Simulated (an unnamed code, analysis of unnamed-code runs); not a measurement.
## Core levels around As_Si in SiO2 (P3_121)

Aim: core-level binding energies of the atoms next to As_Si in SiO2 (P3_121), against far atoms. Model: a cell of 72 host atoms with 1 Si taken out and 1 As put in, relaxed beforehand.

Method: plane-wave PAW DFT, PBE; single point of a charged defect supercell with a full core hole on one atom; PAW set soft_1, in the unnamed code.

## Step 1: Starting point

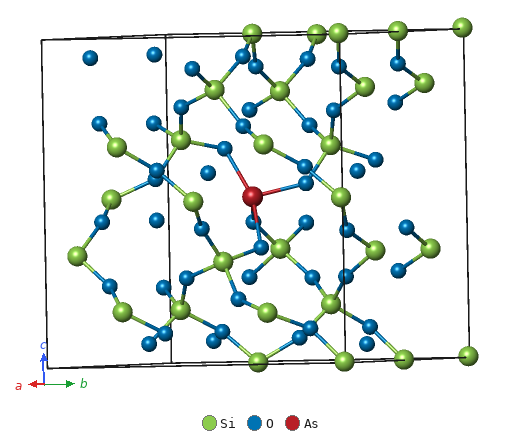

Start, viewed slightly off an axis; silicon green, oxygen blue, arsenic red. Bonds to atoms that aren't drawn are left out. Some periodic images of atoms are drawn too.

The cell holds 72 atoms: 23 Si, 48 O and 1 As. Its edges and angles: a = 10.042 Å, b = 10.042 Å, c = 11.019 Å, α = 90.0°, β = 90.0°, γ = 120.0°. It derives from SiO2 (space group P3_121). Nearest the centre at fractional (0.262, 0.262, 0.500): As10 at 0.30 Å, O4 at 1.55 Å, O14 at 1.78 Å, O16 at 2.07 Å, O9 at 2.09 Å, Si2 at 2.99 Å, Si30 at 3.11 Å, Si12 at 3.18 Å. The cell carries charge −1.

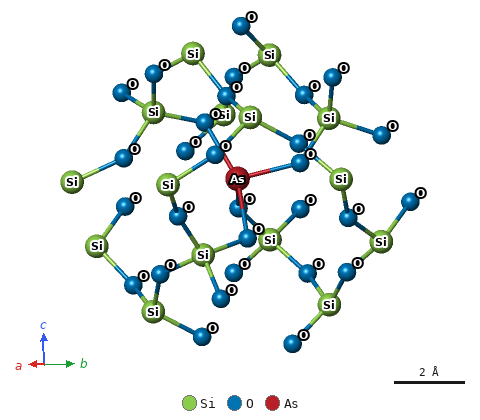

The atoms within 5 Å of the centre.

The cell's shortest repeat is 10.0 Å.

## Step 2: A core hole on one atom

The cell is charged (−1), so each hole is a run of its own, at one more unit of charge.

The input, core.qm1.Si_a/input.yaml:

```yaml
crystal:
  lattice:
    - [10.04161212, 0.0, 0.0]
    - [-5.02080606, 8.69629119, 0.0]
    - [0.0, 0.0, 11.01850023]
  atoms:
    - { symbol: Si, position: [0.26279393283, 0.26135005924, 0.00186435137] }
    - { symbol: Si, position: [0.00641209044, 0.23568139395, 0.34379354579] }
    - { symbol: Si, position: [0.23520130088, -0.00701009055, 0.16500682141] }
    - { symbol: O, position: [0.10854592178, 0.18971362839, 0.42800529164] }
    - { symbol: O, position: [0.29898869951, 0.41671805666, 0.07470101893] }
    - { symbol: O, position: [0.10442194472, 0.38233141157, 0.25506226554] }
    - { symbol: O, position: [0.20468155875, 0.11863964129, 0.09660339966] }
    - { symbol: O, position: [0.37403761086, 0.072780012, 0.26289584199] }
    - { symbol: O, position: [0.41159439438, 0.34019212992, 0.35208575189] }
    - { symbol: As, position: [0.29294673132, 0.26533063917, 0.50624501723] }
    - { symbol: Si, position: [0.00945172327, 0.2452564481, 0.82324104931] }
    - { symbol: Si, position: [0.22207846199, -0.0012522002, 0.68207541231] }
    - { symbol: O, position: [0.12900610065, 0.2152930105, 0.90108243256] }
    - { symbol: O, position: [0.30253484604, 0.44904575489, 0.54405288303] }
    - { symbol: O, position: [0.08909708953, 0.3755423519, 0.7186198655] }
    - { symbol: O, position: [0.1756839062, 0.12572246652, 0.65285446621] }
    - { symbol: O, position: [0.36366056977, 0.06094380171, 0.78355896442] }
    - { symbol: O, position: [0.42076516356, 0.2943391049, 0.93489267268] }
    - { symbol: Si, position: [0.25006640269, 0.74491115669, 0.00146943506] }
    - { symbol: Si, position: [-0.00106555905, 0.73643394404, 0.3352572015] }
    - { symbol: Si, position: [0.24811815176, 0.50295654309, 0.17426036524] }
    - { symbol: O, position: [0.12855537686, 0.71105924927, 0.40220426905] }
    - { symbol: O, position: [0.28123912164, 0.90418676363, 0.06423862962] }
    - { symbol: O, position: [0.07628494964, 0.8711311828, 0.23307709323] }
    - { symbol: O, position: [0.19407767083, 0.60983600746, 0.10239186903] }
    - { symbol: O, position: [0.39191250031, 0.61475651324, 0.25900345141] }
    - { symbol: O, position: [0.42280512845, 0.81281742235, 0.43886860807] }
    - { symbol: Si, position: [0.26357163426, 0.7793379896, 0.50566444656] }
    - { symbol: Si, position: [-0.01192799418, 0.7213635513, 0.83948538902] }
    - { symbol: Si, position: [0.24710877651, 0.5106925914, 0.65826519127] }
    - { symbol: O, position: [0.11391596953, 0.68610595763, 0.90118184887] }
    - { symbol: O, position: [0.28114363456, 0.93586215118, 0.56519268284] }
    - { symbol: O, position: [0.06983738866, 0.84552567049, 0.73326914673] }
    - { symbol: O, position: [0.21889222965, 0.64920611171, 0.61089770261] }
    - { symbol: O, position: [0.37778248737, 0.57809919856, 0.76535647561] }
    - { symbol: O, position: [0.41069203379, 0.77830645951, 0.93879705679] }
    - { symbol: Si, position: [0.7775694855, 0.27596855172, -0.00775505339] }
    - { symbol: Si, position: [0.49584708735, 0.24725445657, 0.31195949482] }
    - { symbol: Si, position: [0.7545747731, 0.0144050852, 0.16683931448] }
    - { symbol: O, position: [0.59967559224, 0.22058677126, 0.41455387211] }
    - { symbol: O, position: [0.825971122, 0.44552289806, 0.04714244897] }
    - { symbol: O, position: [0.60651480184, 0.34180447788, 0.19817376509] }
    - { symbol: O, position: [0.73722866433, 0.14880701087, 0.09908321908] }
    - { symbol: O, position: [0.90033358408, 0.08638620879, 0.25832099369] }
    - { symbol: O, position: [0.89255154067, 0.27701950784, 0.42076295617] }
    - { symbol: Si, position: [0.746004504, 0.2544400674, 0.49865080173] }
    - { symbol: Si, position: [0.4931733074, 0.22763982876, 0.83563500862] }
    - { symbol: Si, position: [0.73691012245, -0.00222165723, 0.66869306254] }
[... 6 lines left out ...]
    - { symbol: Si_a, position: [0.7583252933, 0.75684433632, 0.00341413979] }
    - { symbol: Si, position: [0.50818761377, 0.7631313871, 0.3374621809] }
    - { symbol: Si, position: [0.7548634588, 0.4998332273, 0.15677125304] }
[... 4 lines left out ...]
    - { symbol: O, position: [0.87642243381, 0.57644017817, 0.26849990344] }
    - { symbol: O, position: [0.91262372052, 0.78395165425, 0.43640969459] }
    - { symbol: Si, position: [0.75658304367, 0.754606982, 0.50362994352] }
    - { symbol: Si, position: [0.49832687713, 0.73410267352, 0.83586176347] }
    - { symbol: Si, position: [0.72894490078, 0.48650823478, 0.66882284465] }
    - { symbol: O, position: [0.62464005943, 0.70076407698, 0.90046243463] }
    - { symbol: O, position: [0.79135065034, 0.90873926321, 0.57616671552] }
    - { symbol: O, position: [0.58101398582, 0.87585461127, 0.74018410834] }
    - { symbol: O, position: [0.69761352539, 0.61091808582, 0.59836744744] }
    - { symbol: O, position: [0.84925114302, 0.56474401389, 0.78057569312] }
    - { symbol: O, position: [0.91850310617, 0.7887772181, 0.94107485951] }
basis:
  ecutwfc: 420
  xc_grid: 2
hamiltonian:
  xc: pbe
  pseudopotentials: { kind: paw, core_hole: { Si_a: "2p" }, paw: { folder: soft_1 } }
kpoints:
  mp_grid: { grid: [1, 1, 1] }
magnetization:
  spin_polarized: true
  initial_magnetization: 0
  spin_locking: { lock_magnetization: hard }
scf:
  occupations: { method: fermi_dirac, width: 0.01 }
  max_iter: 100
output: {}
```

Launch:

```bash
> dft run input.yaml --threads 4 --pin off --max-ram 7536MiB --backend cpu --events-out ev --progress --plain --runs-dir out
```

Numbers of over 12 decimals in the logs are rounded to 6 here.

What it wrote:

```text
[... repeated set-up lines and file paths are left out, and long positions are rounded to six places ...]
Engine: dft, aarch64-unknown-linux-gnu
Pseudopotentials: kind: paw
Pseudopotential: Si, paw, valence charge 4, recommended cutoff 420 eV (normal), soft_1/Si.paw
Pseudopotential: O, paw, valence charge 6, recommended cutoff 420 eV (normal), soft_1/O.paw
Pseudopotential: As, paw, valence charge 15, recommended cutoff 420 eV (normal), soft_1/As.paw
Pseudopotential: Si_a, paw, valence charge 5, recommended cutoff 420 eV (normal), soft_1/Si.paw, 2p core hole on 1 atom (core spin parallel to the valence's): core energy change +131.694939 eV an atom, in the total energy; [...]
Several datasets of one element share the cell: Si, Si_a
Functional definition: PBE
  parameter kappa = 0.804
  parameter beta = 0.066725
  exchange = pbe_x(kappa = kappa, mu = beta*pi^2/3)
  correlation = pbe_c(beta = beta)
Crystal: 72 atoms, lattice volume = 962.188 Å³
Basis set: ecut = 420 eV, 18793 PW (Γ), exchange–correlation on 144×144×150 points (8 copies of the dense FFT grid, shifted against one another)
Bands: 270, of which v1, the nominal top of the filled ones, is band 198 counted from 1 (197 counted from 0)
Symmetry: 1 space group operations
Space group: P1 (ITA 1), of the structure as read, at distance tolerance 9.9e-5 Å
k-points: 1
Non-local potential: Si, projectors of the file, l = 0: 2, l = 1: 2, l = 2: 1
Non-local potential: O, projectors of the file, l = 0: 2, l = 1: 2, l = 2: 1
Non-local potential: As, projectors of the file, l = 0: 2, l = 1: 2, l = 2: 3, l = 3: 1
Non-local potential: Si_a, projectors of the file, l = 0: 2, l = 1: 2, l = 2: 1
PAW form: soft (Blöchl's): semilocal exchange-correlation on the pseudo side does not see the compensation charge
PAW one-centre angular grid: Si, 110 points (default); XC on 64 Gauss nodes
PAW one-centre angular grid: O, 110 points (default); XC on 64 Gauss nodes
PAW one-centre angular grid: As, 590 points (default); XC on 64 Gauss nodes
PAW one-centre angular grid: Si_a, 110 points (default); XC on its mesh's 2503 points in the sphere
Initial density: superposition of atomic densities (chi_scale 0.1, normalization cell, long waves kept (reshape's long-wave potential 0.32 eV rms))
Initial wavefunctions: pseudopotential atomic-orbital guess
Functional: x = pbe(κ = 0.804, μ = 0.219515), c = pbe(β = 0.066725)
SCF iter   1: F=—  HF=-46728.550499 eV  |F-HF|=—  |Δ(HF+E_count)|=         —  Δρ=6.24e-2 (↑6.24e-2 ↓6.24e-2)  dr2=1.40e2  dr2_m=4.71e-10  M=0.000 μB ∫|m|=0.000 μB  β_m=0.30  ethr=3.10e-3  ⟨swp⟩=6.0  Hψ=2412  notcnv=0  defer=58
preconditioner: auto → Resta (q_TF=auto, 2.353 Å⁻¹)  ε∞=2.8  [insulator: Δε(μ)=4.991 eV  Ē_g=17.518 eV  σ=0.010 eV  W_gap=1.00  n_scr=212 (ndim 8)  ℏωp=23.5 eV  f_vac=0.023  D(μ)=0.00/eV (n_scr^D=0)  ε∞_Penn≈2.8]
spin=Collinear: Resta preconditioning applied to the charge; magnetization (m = ρ↑ − ρ↓) channel mixes plain (no charge-response kernel on spin).
SCF iter   2: F=—  HF=-46696.591719 eV  |F-HF|=—  |Δ(HF+E_count)|=    3.20e1  Δρ=2.85e-2 (↑2.84e-2 ↓2.85e-2)  dr2=3.16e1  dr2_m=6.00e-4  M=0.000 μB ∫|m|=0.053 μB  β_m=0.42  ethr=3.10e-3  ⟨swp⟩=3.0  Hψ=1024  notcnv=0  defer=134
SCF iter   3: F=—  HF=-46689.664485 eV  |F-HF|=—  |Δ(HF+E_count)|=    6.93e0  Δρ=1.23e-2 (↑1.23e-2 ↓1.23e-2)  dr2=3.41e0  dr2_m=1.77e-4  M=0.000 μB ∫|m|=0.068 μB  β_m=0.67  ethr=3.10e-3  ⟨swp⟩=4.5  Hψ=1443  notcnv=0  defer=130
SCF iter   4: F=—  HF=-46689.545321 eV  |F-HF|=—  |Δ(HF+E_count)|=   1.19e-1  Δρ=2.15e-3 (↑2.15e-3 ↓2.14e-3)  dr2=1.29e-1  dr2_m=4.60e-5  M=0.000 μB ∫|m|=0.074 μB  β_m=0.66  ethr=8.61e-4  ⟨swp⟩=3.0  Hψ=1040  notcnv=0  defer=132
SCF iter   5: F=—  HF=-46689.564603 eV  |F-HF|=—  |Δ(HF+E_count)|=   1.93e-2  Δρ=8.77e-4 (↑8.77e-4 ↓8.75e-4)  dr2=2.85e-2  dr2_m=1.43e-5  M=0.000 μB ∫|m|=0.076 μB  β_m=0.69  ethr=3.25e-5  ⟨swp⟩=3.0  Hψ=1034  notcnv=0  defer=132
SCF iter   6: F=—  HF=-46689.577156 eV  |F-HF|=—  |Δ(HF+E_count)|=   1.26e-2  Δρ=2.96e-4 (↑2.93e-4 ↓2.96e-4)  dr2=2.85e-3  dr2_m=7.02e-7  M=0.000 μB ∫|m|=0.078 μB  β_m=0.74  ethr=7.19e-6  ⟨swp⟩=3.0  Hψ=726  notcnv=0  defer=132
SCF iter   7: F=—  HF=-46689.579780 eV  |F-HF|=—  |Δ(HF+E_count)|=   2.62e-3  Δρ=1.36e-4 (↑1.36e-4 ↓1.35e-4)  dr2=5.63e-4  dr2_m=6.94e-8  M=0.000 μB ∫|m|=0.079 μB  β_m=0.68  ethr=7.19e-7  ⟨swp⟩=2.0  Hψ=816  notcnv=0  defer=132
SCF iter   8: F=—  HF=-46689.579957 eV  |F-HF|=—  |Δ(HF+E_count)|=   1.77e-4  Δρ=4.37e-5 (↑4.36e-5 ↓4.37e-5)  dr2=6.10e-5  dr2_m=5.33e-8  M=0.000 μB ∫|m|=0.079 μB  β_m=0.70  ethr=1.42e-7  ⟨swp⟩=2.0  Hψ=810  notcnv=0  defer=132
SCF iter   9: F=—  HF=-46689.579432 eV  |F-HF|=—  |Δ(HF+E_count)|=   5.25e-4  Δρ=1.62e-5 (↑1.62e-5 ↓1.60e-5)  dr2=8.70e-6  dr2_m=7.78e-9  M=0.000 μB ∫|m|=0.079 μB  β_m=0.66  ethr=1.54e-8  ⟨swp⟩=2.0  Hψ=804  notcnv=0  defer=132
SCF iter  10: F=—  HF=-46689.579440 eV  |F-HF|=—  |Δ(HF+E_count)|=   8.07e-6  Δρ=5.38e-6 (↑5.37e-6 ↓5.38e-6)  dr2=9.50e-7  dr2_m=1.24e-9  M=0.000 μB ∫|m|=0.079 μB  β_m=0.72  ethr=2.20e-9  ⟨swp⟩=2.0  Hψ=804  notcnv=0  defer=132
SCF iter  11: F=—  HF=-46689.579442 eV  |F-HF|=—  |Δ(HF+E_count)|=   1.54e-6  Δρ=2.76e-6 (↑2.75e-6 ↓2.76e-6)  dr2=2.45e-7  dr2_m=1.39e-10  M=0.000 μB ∫|m|=0.079 μB  β_m=0.67  ethr=2.40e-10  ⟨swp⟩=2.0  Hψ=804  notcnv=0  defer=132
SCF iter  12: F=-46689.579442 eV  HF=-46689.579442 eV  |F-HF|=2.57e-8  |Δ(HF+E_count)|=   1.18e-7  Δρ=1.19e-6 (↑1.18e-6 ↓1.19e-6)  dr2=4.43e-8  dr2_m=4.00e-11  M=0.000 μB ∫|m|=0.079 μB  ethr=2.53e-11  ⟨swp⟩=3.0  Hψ=1340  notcnv=0
SCF 1 converged in 12 iterations: F = -46689.579442 eV  dr2 = 4.43e-8
  greatest PAW one-centre occupation: 1.000 electrons in one spin orbital (limit 2), on the As atom at site 9 (counted from 0), in its partial waves of l = 2
SCF converged after 12 iterations
Stability checked in part: among states of this total moment the steps that led to this state did not find it unstable. No probe was made; neither looks for a lower state of another moment (fixed_total_moment; see scf.lower_state_search)
Magnetization: 0.0000 μB (198.0000 up, 198.0000 down)
Absolute magnetization: 0.0789 μB (∫|ρ↑−ρ↓|, with the PAW one-centre terms)
Spin contamination: 0.0005 ħ² per cell (⟨S²⟩ above its minimum at these occupations)
Per-site moments (μB) at R_I (Å): [(-5.399388363828306e-8, 0.669032), (-3.4344152003638288e-6, 0.665043), (1.1267166743520385e-7, 0.669207), [... 69 left out ...]
Free energy (F): -46689.579442 eV
Harris-Foulkes:  -46689.579442 eV  (|F-HF|=2.57e-8)
Internal energy: -46689.579442 eV  (E = F + TS)
E sigma→0 (E₀):  -46689.579442 eV
Fermi energy:    5.834371 (↑ 5.830911, ↓ 5.881530) eV
--- Per-component energies (eV) ---
  E_band       = -2104.658682
  E_kinetic    = 9372.644643
  E_local      = -26929.422169  (includes V_loc(G=0)·N_el)
  E_nonlocal   = 2626.858000
  E_hartree    = 10361.990435
  E_xc         = -4836.381234
  E_vxc        = -5604.217187  (∫ρ·V_xc dr)
  E_paw        = -21610.456339  (= ΣΔE_a)
  E_vpaw       = -2294.554536  (= ΣTr[D̂ρ^β])
  E_aug_tail   = 0.039772  (compensation charges beyond the density's cutoff)
  E_ewald      = -15806.547489
  E_core_change = 131.694939  (= ΣΔE_core)
  E_smearing   = -0.000000  (= −TS)
  E_closure    = -0.000000  (closes the sum)
  Σ components = -46689.579442   (vs F -46689.579442, Δ=0.00e0)
```

The job ended after 17 s (4 threads of Arm Neoverse V1, shared host; peak memory 1.7 GiB).

## Step 3: The other atoms

The same input with the label on another atom. Differences of total energies between atoms of one element are shifts of the binding energy; the hole's own image term cancels, but its interaction with the images of the charged defect depends on where it sits, and is left in.

```csv
atom,shell,distance (Å),shift from the farthest atom (eV),time
O4,1s,1.55,-1.10,19 s
O14,1s,1.78,-1.04,19 s
O16,1s,2.07,-2.56,18 s
O41,1s,7.07,+0.00,19 s
Si2,2p,2.99,-0.49,17 s
Si55,2p,7.40,+0.00,17 s
```

## Step 4: Outcome

| Property | Result |
| --- | --- |
| shift of O 1s on O16, 2.1 Å from the centre | -2.56 eV |
| shift of O 1s on O4, 1.6 Å from the centre | -1.10 eV |
| shift of O 1s on O14, 1.8 Å from the centre | -1.04 eV |
| shift of Si 2p on Si2, 3.0 Å from the centre | -0.49 eV |

In words: The largest shift is -2.56 eV, on O16: a lower binding energy, as for an atom that has gained charge or whose hole is screened by the defect's electrons. Total-energy differences hold the final-state screening. The far atom is only some ångströms off, so it stands for the bulk roughly; holes see their images. What this leaves open: sampling at the zone centre alone can move energies of charged and open-shell states by tenths of an eV or more in cells of this size; PBE makes the gap too small and tends to spread out bound carriers.

[Logs are printed without paths, hosts, clocks, repeated set-up lines and the standing remarks that a program may print on its own settings, such as how far it seeks lower states.]

[Hosts, paths, dates, database ids (printed as entryN), source tags and the programs' standing remarks are cut or masked in the printed files.]

[For some hosts the program warned that the k-mesh of the response run may be too coarse for force constants and the static dielectric constant; such warnings are not shown here.]
